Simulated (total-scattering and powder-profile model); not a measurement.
# NiSe: G(r) from the crystal structure

Sederholmite (NiSe), hexagonal, space group P6₃/mmc (No. 194), with a = 3.661 Å and c = 5.356 Å. G(r) = 4πr(ρ(r) − ρ₀) was simulated for X-rays from the atoms' positions and thermal motion, cut at Q = 24 Å⁻¹ as a measurement would be.

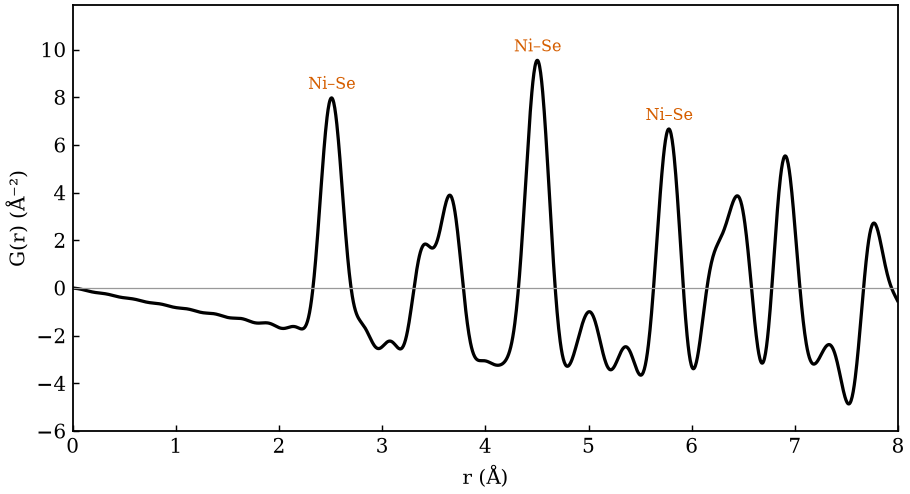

Ni–Se pairs make the first peak, at 2.51 Å. In the structure Ni has six Se neighbours at 2.50 Å. Ni–Ni pairs at 2.68 Å lie under the same peak or beside it. Next come Se–Se pairs at 3.41 Å. Below the first distance there are no pairs, so G(r) falls along −4πρ₀r, here with ρ₀ = 0.064 atoms/Å³; the ripples on that line and between the peaks come from the cut at Q = 24 Å⁻¹.

```
 pair  distance (Å)  neighbours per first atom
Ni–Se          2.50                          6
Ni–Ni          2.68                          2
Se–Se          3.41                          6
Ni–Ni          3.66                          6
Se–Se          3.66                          6
Ni–Se  4.43 to 4.54                         12
Ni–Ni          4.54                         12
```
